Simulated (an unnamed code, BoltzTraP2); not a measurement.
**Strain and the band edges of NaGdS2**

Wanted: volume and shear deformation potentials of NaGdS2, with elastic constants from the same runs.

Method: DFT PBEsol+U, scalar-relativistic, plane waves, PAW, in the unnamed code.

### Step 1. Set-up

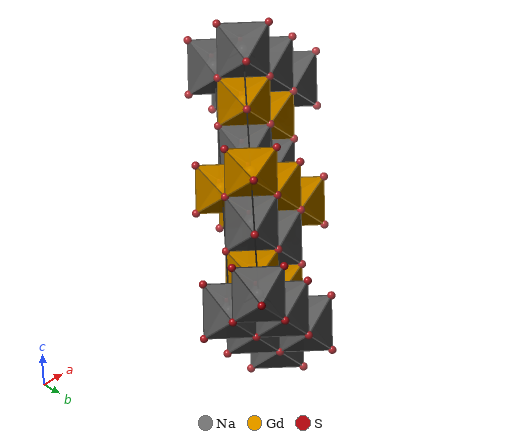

The cell as given, from a free direction (sodium grey, gadolinium orange, sulfur red). 1×2×1 cells are drawn. This picture shows the conventional cell, with its axes. Some periodic images of atoms are drawn too.

Coordinates:

```cif
data_structure
_symmetry_space_group_name_H-M 'R-3m:H'
_symmetry_Int_Tables_number 166
_cell_length_a 4.0138
_cell_length_b 4.0138
_cell_length_c 19.8780
_cell_angle_alpha 90.000
_cell_angle_beta 90.000
_cell_angle_gamma 120.000
_cell_volume 277.34
loop_
_atom_site_label
_atom_site_type_symbol
_atom_site_symmetry_multiplicity
_atom_site_Wyckoff_symbol
_atom_site_fract_x
_atom_site_fract_y
_atom_site_fract_z
_atom_site_occupancy
Na1 Na 3 a 0.00000 0.00000 0.00000 1
Gd1 Gd 3 b 0.66667 0.33333 0.83333 1
S1 S 6 c 0.33333 0.66667 0.90999 1
```

### Step 2. Run at the given cell

The cell keeps its given size, so that the results do not carry the functional's error in volume. The ions relax in it.

input.yaml

```yaml
crystal:
  lattice:
    - [2.0069, 1.158684, 6.626]
    - [-2.0069, 1.158684, 6.626]
    - [0.0, -2.317369, 6.626]
  atoms:
    - { symbol: Na, position: [1.0, 0.0, 0.0] }
    - { symbol: Gd, position: [0.5, 0.5, 0.5], spin: 7.68 }
    - { symbol: S, position: [0.24332, 0.24332, 0.24332] }
    - { symbol: S, position: [0.75668, 0.75668, 0.75668] }
kpoints:
  mp_grid: { grid: [9, 9, 9] }
hamiltonian:
  xc: pbesol
  hubbard: { sites: [{ species: Gd, l: f, u_eff: 6.0 }] }
scf:
  occupations: { method: gaussian, width: 0.02 }
output:
  forces: true
  stress: true
  eigenvalues: true
  populations: true
  write_density: true
  write_potential: true
  elf: true
  volumetric_format: npy
magnetization:
  spin_polarized: true
relax:
  adjacent_minimum: "off"
  f_tol: 0.001
  max_steps: 60
```

The run is started by

```console
$ dft run input.yaml --threads 2 --pin off --max-ram 5120MiB --backend cpu --events-out ev --progress --plain --runs-dir out
```

Numbers of over 12 decimals in the logs are rounded to 6 here.

Output:

```text
[...]
- { symbol: Gd, position: [0.5, 0.5, 0.500000] }
    - { symbol: S, position: [0.242561, 0.242561, 0.242561] }
    - { symbol: S, position: [0.757439, 0.757439, 0.757439] }
--- Löwdin populations: 4 sites ---
  site symbol       q [e]    m [muB]
     0     Na      8.3271    -0.0030
     1     Gd     17.4296     7.0868
     2      S      6.5750    -0.0442
     3      S      6.5750    -0.0442
  spilling = 0.002390 (of n_electrons = 39.000000)
[key lines of the parts left out:]
SCF converged after 4 iterations
Magnetization: 7.0000 μB (23.0000 up, 16.0000 down)
Free energy (F): -12480.878846 eV
Fermi energy:    7.424450 eV
P = ⅓ Tr σ = -0.9619 GPa (-9.619 kbar)
```

Run time: 22 s. Hardware: 2 threads of AMD EPYC 9R45, shared host; peak memory 0.86 GiB.

Step by step:

```tsv
step	energy less that of the first step (eV)	largest force component (eV/Å)
1	0.0000	0.1207
2	0.0010	0.1506
3	-0.0018	0.0012
4	-0.0018	0.0012
5	-0.0018	0.0000
```

Relaxation step 2 was tried and not accepted.

Forces are held to the 12 operations that the run works with; a distortion that breaks them can't arise in this run.

The atoms that moved most (Å):

```tsv
atom	dx	dy	dz	length
S3	0.000	0.000	-0.015	0.015
S4	0.000	0.000	0.015	0.015
```

This step gave:

* free energy: -12480.8788 eV
* magnetization: 7.000 μB
* absolute magnetization: 7.183 μB
* site moments: -0.002562, 6.977, -0.03669, -0.03669 μB
* pressure: -0.9619 GPa
* energy per atom: -3120.2197 eV
* volume per atom: 23.11 Å³
* gap by spin: 1.904, 2.548 eV
* VBM k: 0, 0, 0
* CBM k: 0.1111, -0.4444, -0.4444
* gap on the ground-state mesh: 1.904 eV
* direct gap on the ground-state mesh: 2.686 eV

### Step 3. Effective masses

Central differences along 13 directions give the curvature at each extremum. Two step lengths are used, which the caption names.

input.yaml

```yaml
crystal:
  lattice:
    - [2.0069000676, 1.1586841276, 6.6260000291]
    - [-2.0069000676, 1.1586841276, 6.6260000291]
    - [0.0, -2.3173687552, 6.6259999417]
  atoms:
    - { symbol: Na, position: [1.0, 0.0, 0.0] }
    - { symbol: Gd, position: [0.5, 0.5, 0.5], spin: 7.68 }
    - { symbol: S, position: [0.242561256, 0.242561256, 0.242561256] }
    - { symbol: S, position: [0.757438744, 0.757438744, 0.757438744] }
kpoints:
  mp_grid: { grid: [9, 9, 9] }
hamiltonian:
  xc: pbesol
  hubbard: { sites: [{ species: Gd, l: f, u_eff: 6.0 }] }
scf:
  occupations: { method: gaussian, width: 0.01 }
  n_extra_bands: 10
output:
  eigenvalues: true
  populations: true
  eigenstates:
    kpoints:
      - [0.0, -0.5, -0.5]
      - [0.002555265, -0.502555265, -0.5]
      - [0.001475282, -0.498524718, -0.502950566]
      - [0.008436485, -0.491563515, -0.491563515]
      - [0.002850027, -0.500763663, -0.502086365]
      - [0.000763663, -0.502850027, -0.497913635]
      - [0.007772341, -0.495841349, -0.494034504]
      - [-0.004158651, -0.507772341, -0.505965496]
      [... 98 more points cut here ...]
magnetization:
  spin_polarized: true
checkpoint:
  read: start.run
  write: ck
  compress: false
  write_wavefunctions: false
  write_every: 100000
```

Output:

```text
[...]
k-point 84 ↓: bands = [... 16 lower, 9.9259, 10.4204, 10.4776, 10.8399, 10.8739, 10.8760, 10.9909, 10.9985, ... 6 higher]
Occupation matrices written to <dir>
--- Löwdin populations: 4 sites ---
  site symbol       q [e]    m [muB]
     0     Na      8.3271    -0.0030
     1     Gd     17.4296     7.0868
     2      S      6.5750    -0.0442
     3      S      6.5750    -0.0442
  spilling = 0.002390 (of n_electrons = 39.000000)
[key lines of the parts left out:]
SCF converged after 2 iterations
Magnetization: 7.0000 μB (23.0000 up, 16.0000 down)
Free energy (F): -12480.878902 eV
Fermi energy:    7.424543 eV
```

It took 7.2 s on 2 threads; peak memory 0.76 GiB; 14 s of CPU time.

Numbers from this step:

| Item | Value |
| --- | --- |
| free energy | -12480.8789 eV |
| gap | 1.873 eV |
| least direct gap at the extrema | 2.672 eV |

Principal masses from central differences at 0.008 and 0.03 1/Å; none where several bands meet, where no mass tensor could be fitted or where the gap at the point is too small for a parabola. Band extrema:

```tsv
band	point	k1	k2	k3	valleys in the zone	degeneracy	E - E_VBM (eV)	direct gap there (eV)	m1 (m_e)	m2 (m_e)	m3 (m_e)	DOS mass of one valley (m_e)	conductivity mass (m_e)	non-parabolicity (1/eV)
conduction	F	0	-0.5	-0.5	3	1	1.873	2.672	0.294	0.465	1.84	0.632	0.492	-
valence	Γ	0	0	0	1	2	0	3.053	-	-	-	-	-	-
```

The refined gap is 1.873 eV, 31 meV under the value on the ground-state mesh, which misses an extremum. Spin–orbit coupling is left out, and with these heavy atoms it can move the edges and change the masses.

### Step 4. Strained cell: uniform, +0.5 %

Uniform scaling of the cell gives the volume potentials and the stiffness against it.

The cell differs from the one that the last finished run ended in (a 7.020 → 7.055 Å, b 7.020 → 7.055 Å, c 7.020 → 7.055 Å).

input.yaml

```yaml
crystal:
  lattice:
    - [2.016934568, 1.1644775483, 6.6591300293]
    - [-2.016934568, 1.1644775483, 6.6591300293]
    - [0.0, -2.328955599, 6.6591299414]
  atoms:
    - { symbol: Na, position: [1.0, 0.0, 0.0] }
    - { symbol: Gd, position: [0.5, 0.5, 0.5], spin: 7.68 }
    - { symbol: S, position: [0.242561256, 0.242561256, 0.242561256] }
    - { symbol: S, position: [0.757438744, 0.757438744, 0.757438744] }
kpoints:
  mp_grid: { grid: [6, 6, 6] }
hamiltonian:
  xc: pbesol
  hubbard: { sites: [{ species: Gd, l: f, u_eff: 6.0 }] }
scf:
  occupations: { method: gaussian, width: 0.01 }
  n_extra_bands: 8
output:
  forces: true
  stress: true
  eigenvalues: true
  populations: true
  eigenstates:
    kpoints: [[0.0, 0.5, 0.5], [0.5, 0.0, 0.5], [0.5, 0.5, 0.0], [0.0, 0.0, 0.0]]
  write_potential: true
  volumetric_format: npy
magnetization:
  spin_polarized: true
relax:
  adjacent_minimum: "off"
  f_tol: 0.002
  max_steps: 30
```

Output:

```text
[...]
- { symbol: Gd, position: [0.500000, 0.500000, 0.500000] }
    - { symbol: S, position: [0.241986, 0.241986, 0.241986] }
    - { symbol: S, position: [0.758014, 0.758014, 0.758014] }
--- Löwdin populations: 4 sites ---
  site symbol       q [e]    m [muB]
     0     Na      8.3261    -0.0030
     1     Gd     17.4161     7.0860
     2      S      6.5820    -0.0438
     3      S      6.5820    -0.0438
  spilling = 0.002408 (of n_electrons = 39.000000)
[key lines of the parts left out:]
SCF converged after 3 iterations
Magnetization: 7.0000 μB (23.0000 up, 16.0000 down)
Free energy (F): -12480.865904 eV
Fermi energy:    7.262926 eV
P = ⅓ Tr σ = -1.5879 GPa (-15.879 kbar)
```

Run time: 8 s. Hardware: 2 threads; peak memory 0.62 GiB.

Relaxation path:

```tsv
step	energy less that of the first step (eV)	largest force component (eV/Å)
1	0.0000	0.0890
2	0.0004	0.1042
3	-0.0010	0.0006
4	-0.0010	0.0006
```

Relaxation step 2 was tried and not accepted.

The run keeps the 12 symmetry operations that it works with, so distortions that break them were not tested.

The atoms that moved most (Å):

```tsv
atom	dx	dy	dz	length
S4	0.000	0.000	0.012	0.012
S3	0.000	0.000	-0.012	0.012
```

The relaxed structure:

```xyz
4
Lattice="2.0169 1.1645 6.6591 -2.0169 1.1645 6.6591 0.0000 -2.3290 6.6591" Properties=species:S:1:pos:R:3 pbc="T T T"
Na    2.0169    1.1645    6.6591
Gd    0.0000    0.0000    9.9887
S     0.0000    0.0000    4.8342
S     0.0000    0.0000   15.1432
```

From the run's Fermi level; bands 1 to 39 are filled; both spin channels merged, filled and empty levels each in order. Levels at the listed points:

```tsv
k1	k2	k3	band 37 (eV)	band 38 (eV)	band 39 (eV)	band 40 (eV)	band 41 (eV)	band 42 (eV)
0	0.5	0.5	-1.797	-1.751	-1.739	0.9588	1.395	3.182
0.5	0	0.5	-1.797	-1.751	-1.739	0.9588	1.395	3.182
0.5	0.5	0	-1.797	-1.751	-1.739	0.9588	1.395	3.182
0	0	0	-1.057	-0.9588	-0.9588	2.095	2.095	2.609
```

The pressure is -1.59 GPa.

First to last step the energy falls by 0.001 eV; the largest move, 0.012 Å, is that of S4 and 1 other atom alike.

### Step 5. Strained cell: uniform, -0.5 %

The same strain reversed: the difference of the two runs gives the linear term.

The cell differs from the one that the last finished run ended in (a 7.055 → 6.984 Å, b 7.055 → 6.984 Å, c 7.055 → 6.984 Å).

Edit input.yaml of step 4 so:

```diff
@@ -2,5 +2,5 @@
   lattice:
-    - [2.016934568, 1.1644775483, 6.6591300293]
-    - [-2.016934568, 1.1644775483, 6.6591300293]
-    - [0.0, -2.328955599, 6.6591299414]
+    - [1.9968655673, 1.152890707, 6.592870029]
+    - [-1.9968655673, 1.152890707, 6.592870029]
+    - [0.0, -2.3057819115, 6.592869942]
   atoms:
```

Output:

```text
[...]
Crystal: 4 atoms, lattice volume = 91.067 Å³
Basis set: ecut = 420 eV, 1787 PW (Γ), FFT grids on a1−a2, a2, −a2+a3, exchange–correlation on 54×96×54 points (8 copies of the dense FFT grid, shifted against one another)
Bands: 28, of which v1, the nominal top of the filled ones, is band 20 counted from 1 (19 counted from 0)
[...]
- { symbol: Gd, position: [0.500000, 0.500000, 0.500000] }
    - { symbol: S, position: [0.243118, 0.243118, 0.243118] }
    - { symbol: S, position: [0.756882, 0.756882, 0.756882] }
--- Löwdin populations: 4 sites ---
  site symbol       q [e]    m [muB]
     0     Na      8.3281    -0.0030
     1     Gd     17.4413     7.0859
     2      S      6.5690    -0.0437
     3      S      6.5690    -0.0437
  spilling = 0.002374 (of n_electrons = 39.000000)
[key lines of the parts left out:]
SCF converged after 3 iterations
Magnetization: 7.0000 μB (23.0000 up, 16.0000 down)
Free energy (F): -12480.882236 eV
Fermi energy:    7.559973 eV
P = ⅓ Tr σ = -0.2594 GPa (-2.594 kbar)
```

The job ended after 7.7 s (2 threads; peak memory 0.61 GiB).

Relaxation path:

```tsv
step	energy less that of the first step (eV)	largest force component (eV/Å)
1	0.0000	0.0918
2	0.0006	0.1154
3	-0.0010	0.0008
4	-0.0010	0.0008
```

Relaxation step 2 was tried and not accepted.

Forces are held to the 12 operations that the run works with; a distortion that breaks them can't arise in this run.

The atoms that moved most (Å):

```tsv
atom	dx	dy	dz	length
S4	0.000	0.000	-0.011	0.011
S3	0.000	0.000	0.011	0.011
```

Final coordinates:

```cif
data_structure
_symmetry_space_group_name_H-M 'P 1'
_symmetry_Int_Tables_number 1
_cell_length_a 6.9845
_cell_length_b 6.9845
_cell_length_c 6.9845
_cell_angle_alpha 33.225
_cell_angle_beta 33.225
_cell_angle_gamma 33.225
_cell_volume 91.07
loop_
_atom_site_label
_atom_site_type_symbol
_atom_site_fract_x
_atom_site_fract_y
_atom_site_fract_z
_atom_site_occupancy
Na1 Na 0.00000 0.00000 0.00000 1
Gd2 Gd 0.50000 0.50000 0.50000 1
S3 S 0.24312 0.24312 0.24312 1
S4 S 0.75688 0.75688 0.75688 1
```

From the run's Fermi level; bands 1 to 39 are filled; both spin channels merged, filled and empty levels each in order. Levels at the listed points:

```tsv
k1	k2	k3	band 37 (eV)	band 38 (eV)	band 39 (eV)	band 40 (eV)	band 41 (eV)	band 42 (eV)
0	0.5	0.5	-1.772	-1.731	-1.72	0.9129	1.345	3.253
0.5	0	0.5	-1.772	-1.731	-1.72	0.9129	1.345	3.253
0.5	0.5	0	-1.772	-1.731	-1.72	0.9129	1.345	3.253
0	0	0	-1.014	-0.9129	-0.9129	2.135	2.135	2.682
```

The pressure is -0.26 GPa.

### Step 6. Strained cell: along x, +0.5 %

A stretch along x gives the potentials and stresses for that axis.

The cell differs from the one that the last finished run ended in (a 6.984 → 7.022 Å, b 6.984 → 7.022 Å, c 6.984 → 7.020 Å).

Edit input.yaml of step 5 so:

```diff
@@ -2,5 +2,5 @@
   lattice:
-    - [1.9968655673, 1.152890707, 6.592870029]
-    - [-1.9968655673, 1.152890707, 6.592870029]
-    - [0.0, -2.3057819115, 6.592869942]
+    - [2.016934568, 1.1586841276, 6.6260000291]
+    - [-2.016934568, 1.1586841276, 6.6260000291]
+    - [0.0, -2.3173687552, 6.6259999417]
   atoms:
```

Output:

```text
[...]
Crystal: 4 atoms, lattice volume = 92.909 Å³
Basis set: ecut = 420 eV, 1819 PW (Γ), FFT grids on a1−a2, a2, −a2+a3, exchange–correlation on 54×96×54 points (8 copies of the dense FFT grid, shifted against one another)
Bands: 28, of which v1, the nominal top of the filled ones, is band 20 counted from 1 (19 counted from 0)
[...]
- { symbol: Gd, position: [0.5, 0.5, 0.5] }
    - { symbol: S, position: [0.242081, 0.242081, 0.242999] }
    - { symbol: S, position: [0.757919, 0.757919, 0.757001] }
--- Löwdin populations: 4 sites ---
  site symbol       q [e]    m [muB]
     0     Na      8.3270    -0.0030
     1     Gd     17.4234     7.0858
     2      S      6.5780    -0.0437
     3      S      6.5780    -0.0437
  spilling = 0.002397 (of n_electrons = 39.000000)
[key lines of the parts left out:]
SCF converged after 3 iterations
Magnetization: 7.0000 μB (23.0000 up, 16.0000 down)
Free energy (F): -12480.873169 eV
Fermi energy:    7.364207 eV
P = ⅓ Tr σ = -1.1914 GPa (-11.914 kbar)
```

Elapsed: 16 s, on 2 threads; peak memory 0.78 GiB; 30 s of CPU time.

Hardly anything moved in the relaxation; the energy changed by under 0.2 meV an atom.

From the run's Fermi level; bands 1 to 39 are filled; both spin channels merged, filled and empty levels each in order. Levels at the listed points:

```tsv
k1	k2	k3	band 37 (eV)	band 38 (eV)	band 39 (eV)	band 40 (eV)	band 41 (eV)	band 42 (eV)
0	0.5	0.5	-1.79	-1.742	-1.738	0.9416	1.376	3.2
0.5	0	0.5	-1.79	-1.742	-1.738	0.9416	1.376	3.2
0.5	0.5	0	-1.812	-1.767	-1.728	0.9467	1.381	3.199
0	0	0	-1.039	-0.9601	-0.9416	2.082	2.119	2.64
```

### Step 7. Strained cell: along x, -0.5 %

The opposite sign, so that central differences cancel the even orders.

The cell differs from the one that the last finished run ended in (γ 33.4 → 33.1°; other edges change by under 0.2 %).

Edit input.yaml of step 6 so:

```diff
@@ -2,4 +2,4 @@
   lattice:
-    - [2.016934568, 1.1586841276, 6.6260000291]
-    - [-2.016934568, 1.1586841276, 6.6260000291]
+    - [1.9968655673, 1.1586841276, 6.6260000291]
+    - [-1.9968655673, 1.1586841276, 6.6260000291]
     - [0.0, -2.3173687552, 6.6259999417]
```

Output:

```text
[...]
Crystal: 4 atoms, lattice volume = 91.985 Å³
Basis set: ecut = 420 eV, 1791 PW (Γ), FFT grids on a1−a2, a2, −a2+a3, exchange–correlation on 54×96×54 points (8 copies of the dense FFT grid, shifted against one another)
Bands: 28, of which v1, the nominal top of the filled ones, is band 20 counted from 1 (19 counted from 0)
[...]
- { symbol: Gd, position: [0.5, 0.5, 0.5] }
    - { symbol: S, position: [0.243039, 0.243039, 0.242105] }
    - { symbol: S, position: [0.756961, 0.756961, 0.757895] }
--- Löwdin populations: 4 sites ---
  site symbol       q [e]    m [muB]
     0     Na      8.3272    -0.0030
     1     Gd     17.4337     7.0861
     2      S      6.5731    -0.0438
     3      S      6.5731    -0.0438
  spilling = 0.002384 (of n_electrons = 39.000000)
[key lines of the parts left out:]
SCF converged after 3 iterations
Magnetization: 7.0000 μB (23.0000 up, 16.0000 down)
Free energy (F): -12480.879333 eV
Fermi energy:    7.462486 eV
P = ⅓ Tr σ = -0.6995 GPa (-6.995 kbar)
```

It took 16 s on 2 threads; peak memory 0.77 GiB; 30 s of CPU time.

Hardly anything moved in the relaxation; the energy changed by under 0.2 meV an atom.

From the run's Fermi level; bands 1 to 39 are filled; both spin channels merged, filled and empty levels each in order. Levels at the listed points:

```tsv
k1	k2	k3	band 37 (eV)	band 38 (eV)	band 39 (eV)	band 40 (eV)	band 41 (eV)	band 42 (eV)
0	0.5	0.5	-1.785	-1.74	-1.736	0.9241	1.357	3.228
0.5	0	0.5	-1.785	-1.74	-1.736	0.9241	1.357	3.228
0.5	0.5	0	-1.762	-1.75	-1.71	0.9184	1.352	3.228
0	0	0	-1.039	-0.9369	-0.9184	2.103	2.142	2.663
```

### Step 8. Strained cell: along z, +0.5 %

A stretch along z gives the potentials and stresses for that axis.

The cell differs from the one that the last finished run ended in (a 7.017 → 7.051 Å, b 7.017 → 7.051 Å, c 7.020 → 7.051 Å).

Edit input.yaml of step 7 so:

```diff
@@ -2,5 +2,5 @@
   lattice:
-    - [1.9968655673, 1.1586841276, 6.6260000291]
-    - [-1.9968655673, 1.1586841276, 6.6260000291]
-    - [0.0, -2.3173687552, 6.6259999417]
+    - [2.0069000676, 1.1586841276, 6.6591300293]
+    - [-2.0069000676, 1.1586841276, 6.6591300293]
+    - [0.0, -2.3173687552, 6.6591299414]
   atoms:
```

Output:

```text
[...]
Crystal: 4 atoms, lattice volume = 92.909 Å³
Basis set: ecut = 420 eV, 1811 PW (Γ), FFT grids on a1−a2, a2, −a2+a3, exchange–correlation on 54×96×54 points (8 copies of the dense FFT grid, shifted against one another)
Bands: 28, of which v1, the nominal top of the filled ones, is band 20 counted from 1 (19 counted from 0)
[...]
- { symbol: Gd, position: [0.5, 0.5, 0.5] }
    - { symbol: S, position: [0.242325, 0.242325, 0.242325] }
    - { symbol: S, position: [0.757675, 0.757675, 0.757675] }
--- Löwdin populations: 4 sites ---
  site symbol       q [e]    m [muB]
     0     Na      8.3263    -0.0030
     1     Gd     17.4263     7.0862
     2      S      6.5770    -0.0438
     3      S      6.5770    -0.0438
  spilling = 0.002394 (of n_electrons = 39.000000)
[key lines of the parts left out:]
SCF converged after 3 iterations
Magnetization: 7.0000 μB (23.0000 up, 16.0000 down)
Free energy (F): -12480.874520 eV
Fermi energy:    7.361046 eV
P = ⅓ Tr σ = -1.1152 GPa (-11.152 kbar)
```

Wall time 8.3 s (2 threads); peak memory 0.62 GiB.

(Part 1 of 2 ends here.)

[Launcher and loader lines and one remark on files are left out of these logs.]

[Logs are printed without paths, hosts, clocks, repeated set-up lines and the standing remarks that a program may print on its own settings, such as how far it seeks lower states.]

[Hosts, paths, dates, database ids (printed as entryN), source tags and the programs' standing remarks are cut or masked in the printed files.]
